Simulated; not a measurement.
**BGe+ (singlet): inputs that go wrong**

3 inputs are run for BGe+ (singlet) as typed; the log has to tell whether the result can be used and what must change.

The runs use an electronic-structure code, Gaussian basis; the settings change from run to run.

11 further runs of the same task are left out: 5 that didn't finish, 6 set aside as unsound or not needed.

## (1) The geometry

The geometry is a PBE0/def2-TZVP stationary point (not a proven minimum) of the parent state, kept for this charge and spin. No spin-orbit coupling is included. The filled d shell of Ge may be among the frozen orbitals whatever the setting's name suggests; the logs give the count.

2 atoms, charge 1, spin multiplicity 1.

Atoms are counted from 1 here; the program's logs count them from 0.

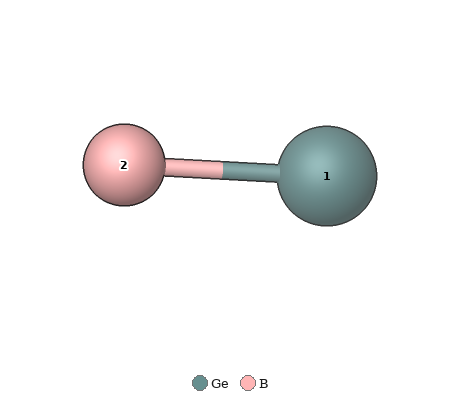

The geometry (germanium teal, boron pink); atoms are numbered from 1 in the order of the file.

As a file:

```xyz
2
BGe
Ge    0.0000    0.0000    0.0000
B     0.0000    0.0000    2.1788
```

## (2) Input 1

in.yaml

```yaml
crystal:
  periodic: [false, false, false]
  atoms:
    - {symbol: Ge, position_ang: [0.000000, 0.000000, 0.000000]}
    - {symbol: B, position_ang: [0.000000, 0.000000, 2.178800]}
basis:
  gaussian: {orbitals: cc-pVDZ}
total_charge: 1
magnetization: {spin_polarized: false, initial_magnetization: 6}
correlation: {method: ccsd_t, electrons: valence}
output: {forces: true}
```

Launch:

```console
> dft run in.yaml --threads 1 --pin off --events-out ev --progress --plain --max-ram 2393MiB
```

What it wrote:

```text
Functional definition: HF
  name "HF"
  cite "Fock, Z. Phys. 61, 126 (1930) doi:10.1007/BF01340294"
  parent pbe
  exchange = exact_x
  correlation = 0
462 factors; integrals over basis functions are off by at most 7.8e-4 eV
mean field evaluation 1: about -57124.2318 eV, gradient 8.6e0 eV
mean field evaluation 2: about -57124.3320 eV, gradient 8.9e0 eV
mean field evaluation 4: about -57125.5114 eV, gradient 9.2e-1 eV
mean field evaluation 8: about -57125.5667 eV, gradient 2.8e-1 eV
mean field evaluation 16: about -57124.2319 eV, gradient 8.6e0 eV
mean field evaluation 32: about -57125.5705 eV, gradient 3.5e-4 eV
mean field evaluation 64: about -57123.0095 eV, gradient 8.0e-2 eV
mean field evaluation 96: about -57123.0097 eV, gradient 6.2e-2 eV
mean field evaluation 128: about -57121.5468 eV, gradient 4.0e-2 eV
mean field -57125.57047006 eV, -2099.3259936724 hartree, gradient 2.2e-6 eV, S^2 12.000000; 4 other end points of the search recorded, 0 dependent functions left out
determinant -57125.57047006 eV, -2099.3259936724 hartree, with singles and doubles -57127.01305776 eV, -2099.3790077924 hartree
determinant -57123.00954049 eV, -2099.2318812464 hartree, with singles and doubles -57124.19349470 eV, -2099.2753907613 hartree
10 core orbitals not correlated: weight in the atoms' cores, before any rotation towards them, 1.000 or more for the frozen orbitals, at most 0.000 for the correlated occupied ones
reference -57125.57047006 eV, -2099.3259936724 hartree; 11, 5 occupied and 20, 26 virtual orbitals, 462 factors
second order -1.07867374 eV of doubles, -0.03206480 eV of singles
cycle   1  -1.44255183 eV  change    3.6e-5 eV  update   2.1e-4
cycle   2  -1.44246581 eV  change    8.6e-5 eV  update   1.0e-4
cycle   3  -1.44243836 eV  change    2.7e-5 eV  update   2.7e-5
cycle   4  -1.44240568 eV  change    3.3e-5 eV  update   1.6e-5
cycle   5  -1.44239693 eV  change    8.8e-6 eV  update   7.1e-6
cycle   6  -1.44239686 eV  change    6.4e-8 eV  update   1.8e-6
cycle   7  -1.44239655 eV  change    3.1e-7 eV  update   5.7e-7
perturbative correction -0.03430532 eV, -0.0012606971 hartree
the calculation of the forces begins
mean field evaluation 160: about -57125.5705 eV, gradient 2.2e-6 eV
Total energy: -57127.04717193 eV, -2099.3802614650 hartree
Atom 0 at     0.000000     0.000000     0.000000 Å, force     0.000000     0.000000    -1.970059 eV/Å
Atom 1 at     0.000000     0.000000     2.178800 Å, force     0.000000     0.000000     1.970059 eV/Å
Dipole moment:    -0.000000    -0.000000     0.246100 e Å
```

Wall time 2.9 s (1 thread of Arm Neoverse V2, shared host).

What is wrong: The run converged, which proves nothing about the input. Far too many unpaired electrons are asked for. Its energy belongs to the state of multiplicity 7, not to the singlet that was meant. To mend it, set initial_magnetization to that of the wanted state.

## (3) Input 2

in.yaml

```yaml
crystal:
  periodic: [false, false, false]
  atoms:
    - {symbol: Ge, position_ang: [0.000000, 0.000000, 0.000000]}
    - {symbol: B, position_ang: [0.000000, 0.000000, 2.178800]}
basis:
  gaussian: {orbitals: def2-SVPD, point_charges: [{charge: -0.50, position_ang: [3.065, -0.695, 0.480]}]}
total_charge: 1
magnetization: {spin_polarized: false}
correlation: {method: mp2, frozen_orbitals: {Ge: 9}}
```

The command is unchanged.

What it wrote:

```text
Functional definition: HF
  name "HF"
  cite "Fock, Z. Phys. 61, 126 (1930) doi:10.1007/BF01340294"
  parent pbe
  exchange = exact_x
  correlation = 0
Error: "frozen_orbitals" has no count for B
```

Run time: 0.03 s. Hardware: 1 thread of Arm Neoverse V2, shared host.

**Diagnosis.** The run was refused. The frozen-orbital counts are incomplete or too large. Cure: leave frozen_orbitals out, or give each element a count that its core has.

## (4) Input 3

in.yaml

```yaml
crystal:
  periodic: [false, false, false]
  atoms:
    - {symbol: Ge, position_ang: [0.000000, 0.000000, 0.000000]}
    - {symbol: B, position_ang: [0.000000, 0.000000, 2.178800]}
basis:
  gaussian: {orbitals: def2-SVP}
total_charge: 1
correlation: {active_space: {ras: {orbitals: [3, 0, 28], electrons: 7, max_holes: 2, max_particles: 2}, fixed_orbitals: true}}
output: {forces: true}
```

Same command.

What it wrote:

```text
Functional definition: HF
  name "HF"
  cite "Fock, Z. Phys. 61, 126 (1930) doi:10.1007/BF01340294"
  parent pbe
  exchange = exact_x
  correlation = 0
460 factors; integrals over basis functions are off by at most 7.5e-4 eV
mean field evaluation 1: about -57123.5572 eV, gradient 5.9e0 eV
mean field evaluation 2: about -57123.5743 eV, gradient 5.9e0 eV
mean field evaluation 4: about -57123.7220 eV, gradient 1.0e0 eV
mean field evaluation 8: about -57123.7533 eV, gradient 9.9e-3 eV
mean field evaluation 16: about -57123.7533 eV, gradient 3.5e-4 eV
mean field evaluation 32: about -57124.5269 eV, gradient 3.6e-7 eV
mean field evaluation 64: about -57106.5085 eV, gradient 3.0e1 eV
mean field evaluation 96: about -57123.7533 eV, gradient 2.2e-6 eV
mean field evaluation 128: about -57114.4060 eV, gradient 4.6e0 eV
mean field evaluation 160: about -57124.1806 eV, gradient 6.5e0 eV
mean field evaluation 192: about -57123.3767 eV, gradient 7.6e0 eV
mean field evaluation 224: about -57124.5268 eV, gradient 2.7e-2 eV
mean field -57124.52693986 eV, -2099.2876446448 hartree, gradient 6.4e-8 eV, S^2 0.000000; 14 other end points of the search recorded, 0 dependent functions left out
reference -57124.52693986 eV, -2099.2876446448 hartree; 18, 18 occupied and 28, 28 virtual orbitals, 460 factors
Error: 7 electrons in 31 orbitals form no window around the highest filled level of the reference
```

Wall time 1.4 s (1 thread of Arm Neoverse V2, shared host).

What is wrong: The run stopped with an error. The electron count of the restricted space is wrong. To mend it, count the correlated electrons again.

## (5) Summary

```
input                    level                ended                                                  cause    time
    1  CCSD(T) on ROHF/cc-pVDZ            converged          far too many unpaired electrons are asked for   2.9 s
    2     MP2 on RHF/def2-SVPD              refused  the frozen-orbital counts are incomplete or too large  0.03 s
    3            CISD/def2-SVP  stopped by an error    the electron count of the restricted space is wrong   1.4 s
```

1 converged, 1 refused, 1 stopped by an error. The input that converges on a wrong geometry or spin is the dangerous one: no error points at it, so geometry and ⟨S²⟩ have to be checked.
